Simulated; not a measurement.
# The complex V_Mg-H in MgS (F-43m) at charge −1, part 2 of 2

One charge state (−1) of a complex in MgS (F-43m), run in a cell of 54 host atoms with 1 Mg taken out and 1 H put in.

Plane-wave PAW DFT, PBEsol; relaxation and single points of a defect supercell at fixed charge in a uniform background.

So far. Step 2 (Relaxation, PBEsol): Neighbours of the added atoms: H54: S30 1.37, S35 2.95, S34 3.03 Å.

## Step 3: Single point on the relaxed structure

Level of this step: plane-wave PAW DFT, PBEsol; single point of a charged defect supercell on the structure relaxed with PBEsol.

This run also reports how far each state near the gap is spread.

File qm1.point/input.yaml:

```yaml
crystal:
  checkpoint: "../qm1.relax.run"
  host: checkpoint
total_charge: -1
basis:
  ecutwfc: 420
  xc_grid: 2
hamiltonian:
  xc: pbesol
kpoints:
  mp_grid: { grid: [1, 1, 1], shift: [0.25, 0.25, 0.25] }
scf:
  occupations: { method: fermi_dirac, width: 0.01 }
  max_iter: 80
output:
  forces: true
  eigenvalues: true
  charged_corrections:
    epsilon: 4.14
    static_epsilon: 6.69
    defect_position: [0.333333, 0.666667, 0.666667]
  eigenstates: { localisation: true }
  populations: true
  band_densities: [{ bands: [v1, v1] }, { bands: [c1, c1] }]
  write_density: true
  write_potential: true
  volumetric_format: npy
checkpoint:
  read: "../qm1.relax.run"
  write: "../qm1.point.run"
  compress: false
  write_wavefunctions: false
  write_every: 100000
```

Run with:

```
$ dft run input.yaml --threads 4 --pin off --max-ram 6594MiB --backend cpu --events-out ev --progress --plain --runs-dir out
```

Numbers of over 12 decimals in the logs are rounded to 6 here.

What it wrote:

```text
[...]
crystal.checkpoint: the structure is that of <dir>, a `relax` run, at its step 6: its result, under pbesol at a charge of -1 e; 54 atoms read, 0 with a starting moment; crystal.structure_sha256 for this input is
[...]
Crystal: 54 atoms, lattice volume = 1218.435 Å³
Basis set: ecut = 420 eV, 23589 PW (Γ), exchange–correlation on 162×162×162 points (8 copies of the dense FFT grid, shifted against one another)
Bands: 266, of which v1, the nominal top of the filled ones, is band 212 counted from 1 (211 counted from 0)
Symmetry: 1 space group operations
[...]
k-points: 1
[...]
iter 1 solved again at ethr=2.34e-11 eV; its pass at ethr=3.10e-3 eV (dr2=9.91e-8 eV) is discarded
[...]
SCF iter   2: F=-73687.684332 eV  HF=-73687.684332 eV  |F-HF|=1.07e-8  |Δ(HF+E_count)|=   9.24e-5  Δρ=1.06e-6  dr2=2.40e-8  ethr=2.34e-11  ⟨swp⟩=10.0  Hψ=1722  notcnv=0
SCF 1 converged in 2 iterations: F = -73687.684332 eV  dr2 = 2.40e-8
[...]
SCF converged after 2 iterations
Free energy (F): -73687.684332 eV
[...]
Internal energy: -73687.684332 eV  (E = F + TS)
E sigma→0 (E₀):  -73687.684332 eV
Fermi energy:    5.197875 eV
[...]
--- Forces (eV/Å), atoms counted from 1 ---
  atom   1  Mg     0.00164997    -0.00177971    -0.00336976
  atom   2  S     -0.00097324    -0.00178441    -0.00204505
  [... 2 atoms left out ...]
  atom   5  Mg    -0.00069100    -0.00107246    -0.00669343
  [... 12 atoms left out ...]
  atom  18  S     -0.00196865     0.00113794    -0.00269345
  [... 2 atoms left out ...]
  atom  21  Mg     0.00151087    -0.00126960     0.00045314
  [... 1 atom left out ...]
  atom  23  Mg    -0.00075851     0.00245460    -0.00378790
  [... 6 atoms left out ...]
  atom  30  S      0.01581363    -0.00039396     0.00841732
  atom  31  Mg    -0.00170837    -0.00046743     0.00078183
  [... 2 atoms left out ...]
  atom  34  S     -0.00205891     0.00232569    -0.00049848
  atom  35  S     -0.00130416     0.00595005    -0.00451268
  [... 16 atoms left out ...]
  atom  52  Mg     0.00254728     0.00207344     0.00277068
  [... 1 atom left out ...]
  atom  54  H     -0.01378679     0.00845471    -0.01195403
  max |Σ_I F_I| component: 1.25e-5 eV/Å
--- Charged-cell corrections in eV (Makov–Payne, q = -1.000 e, ε = 4.140 of the electrons, 6.690 with the ions) ---
[...]
E_corr1          = +0.470284  (monopole, q²α_M/2εL)
  F Makov-Payne    = n/a  (the rows are of the electrons' constant alone; dft place-levels tells what screens the charge)
[...]
--- Band table (eV) ---
[...]
--- Löwdin populations: 54 sites ---
  site symbol       q [e]
     0     Mg      8.5961
     1      S      7.2917
  [... 2 atoms left out ...]
     4     Mg      8.5981
  [... 12 atoms left out ...]
    17      S      7.2734
  [... 2 atoms left out ...]
    20     Mg      8.5981
  [... 1 atom left out ...]
    22     Mg      8.5987
  [... 6 atoms left out ...]
    29      S      6.7604
    30     Mg      8.5991
  [... 2 atoms left out ...]
    33      S      7.2731
    34      S      7.2677
  [... 16 atoms left out ...]
    51     Mg      8.5990
  [... 1 atom left out ...]
    53      H      0.8128
  spilling = 0.008034 (of n_electrons = 424.000000)
--- Band densities, each state counted as filled ---
  window                                       electrons  max residual (eV)  cut levels
  bands: [v1, v1]                               2.000000             1.5e-9           0
  bands: [c1, c1]                               2.000000             4.2e-4           0
```

It took 14 s on 4 threads of Arm Neoverse V2, shared host; peak memory 1.9 GiB.

States next to the filling edge at the first k-point, on the run's own zero (eigenstates.tsv). The participation number counts the atoms that a state is spread over, of 54; bands count from 0.

```
spin  band  energy (eV)  occupation  participation  largest share on  share
both   206        2.968        2.00            9.2               S34   0.26
both   207        2.970        2.00            8.7               S35   0.29
both   208        3.000        2.00            7.5               S35   0.31
both   209        3.052        2.00           14.1               S35   0.15
both   210        3.610        2.00            3.9               S35   0.46
both   211        3.764        2.00            3.7               S18   0.36
both   212        6.632        0.00           52.6              Mg19   0.02
both   213        7.251        0.00           47.2              Mg29   0.03
both   214        7.274        0.00           49.5              Mg44   0.03
both   215        7.297        0.00           48.0              Mg42   0.03
both   216        7.655        0.00           46.2               S30   0.05
```

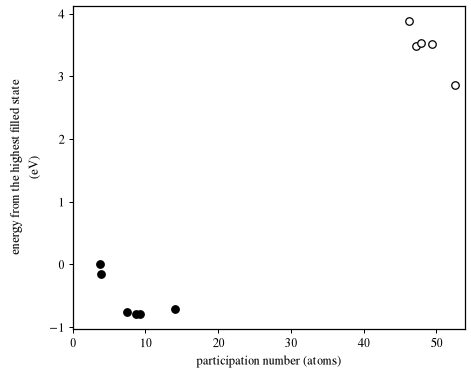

States next to the filling edge at the first k-point: energy against spread. Filled marks are occupied, open marks empty.

Under PBEsol at one point at (¼, ¼, ¼), the highest filled state is spread over 4 of 54 atoms, and the lowest empty one, 2.87 eV above it, is spread over 53 of 54 atoms.

Valence electrons by atom (Löwdin), nearest atoms first, with the excess over far atoms of the same element, which can also hold differences between inequivalent host sites (the log counts sites from 0):

```
atom  distance from the centre (Å)  electrons  excess
 H54                          1.21      0.813       -
 S35                          2.36      7.268  -0.024
 S18                          2.39      7.273  -0.018
 S34                          2.40      7.273  -0.018
 S30                          2.58      6.760  -0.531
Mg23                          3.89      8.599   0.003
 Mg5                          3.90      8.598   0.003
Mg21                          3.91      8.598   0.003
```

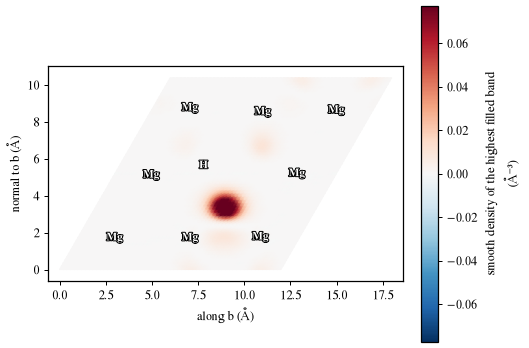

Smooth density of the highest filled band in the bc plane at fractional x = 0.333, through the centre, with atoms of Mg and H within 0.45 Å of it.

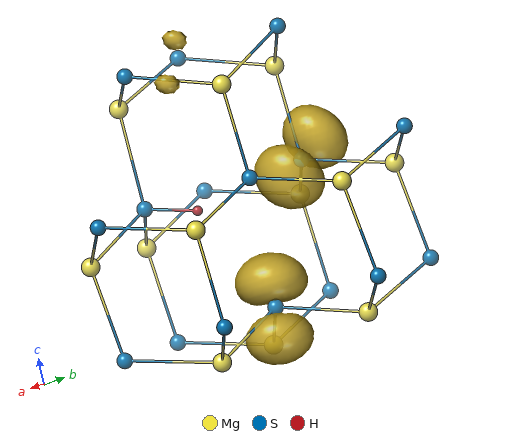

Surface of smooth density of the highest filled band = 0.054 Å⁻³, which holds about 50 % of the integral of its size. Atoms within 5.5 Å of the centre are drawn.

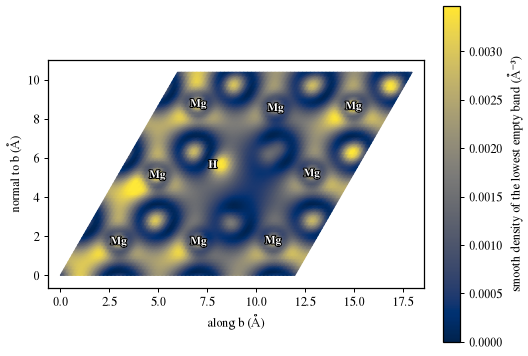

Smooth density of the lowest empty band in the bc plane at fractional x = 0.333, through the centre, with atoms of Mg and H within 0.45 Å of it.

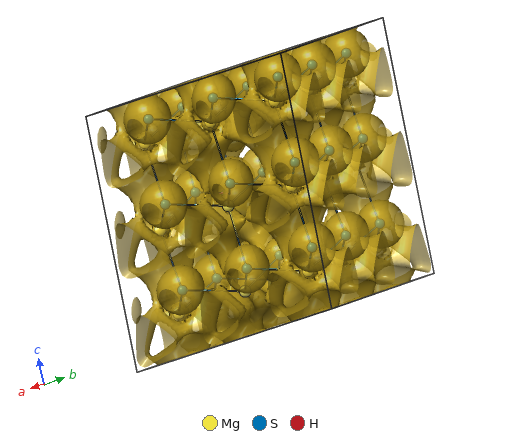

Surface of smooth density of the lowest empty band = 0.0016 Å⁻³, which holds about 70 % of the integral of its size. H lies hidden behind other atoms in this view.

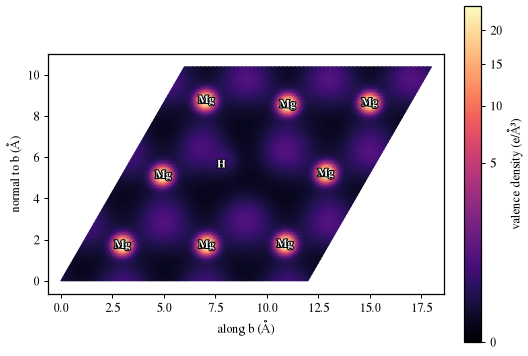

Valence density in the bc plane at fractional x = 0.333, through the centre, with atoms of Mg and H within 0.45 Å of it. It is the smooth field of the valence electrons, not physical close to the nuclei. The colour scale is stretched toward low values.

From the caveats of place-levels on the PBEsol run of this state at one point at (¼, ¼, ¼), each cut to its opening words:

- charge −1: how wide its charge is, is not read beside other atoms or cores, and a band state would take no correction
- charge −1: its alignment with the host at atomic sites is doubtful: the mean over the far sites moves by +0.0556 eV from their farther parts to their nearer, more than [...]

## Step 4: Results

```
charge                                                                 : −1
total moment                                                           : none, the run has no spin polarisation
energy gained in the first finished relaxation of this state as set up : 1.98 eV, from the start as set up
largest displacement from the places given at the start                : 0.27 Å
atoms nearest to the centre                                            : H 1.21, S 2.36, S 2.39, S 2.40, S 2.58, Mg 3.89, Mg 3.90, Mg 3.91, Mg 3.93, Mg 3.93, Mg 3.94, Mg 3.94, Mg 3.95, Mg 3.95 Å
correction by place-levels, image charge and alignment (PBEsol)        : 0.44 eV
highest filled state at the first k-point                              : spread over 4 of 54 atoms
lowest empty state at the first k-point                                : 2.87 eV above it, spread over 53 of 54 atoms
```

**Reading.** At charge −1 the cell relaxes by 1.98 eV from its start (a figure that depends in part on that start) in its first finished relaxation; after the last one (PBEsol) atoms stand up to 0.27 Å from the places given at the start; at the first k-point the highest filled state is spread over 4 of 54 atoms and the lowest empty one lies 2.87 eV above it. place-levels (PBEsol) holds charge −1 at 0 μB (lowest) and 2 μB (2.95 eV over the lowest), and puts (0/−1) at 0.91 eV above the valence top, with a gap of 3.31 eV. The energy fell by 1.976 eV from the randomly displaced start; against the sites as typed, H54 ends farthest off, by 0.27 Å, once the mean shift is taken out. What this leaves open: one k-point off the zone centre stands for the whole zone; PBEsol makes the gap too small and tends to spread out bound carriers.

[Logs are printed without paths, hosts, clocks, repeated set-up lines and the standing remarks that a program may print on its own settings, such as how far it seeks lower states.]

[Hosts, paths, dates, database ids (printed as entryN), source tags and the programs' standing remarks are cut or masked in the printed files.]

[A defect's name tells the site on which it was built; relaxed atoms can leave that site.]

[For some hosts the program warned that the k-mesh of the response run may be too coarse for force constants and the static dielectric constant; such warnings are not shown here.]
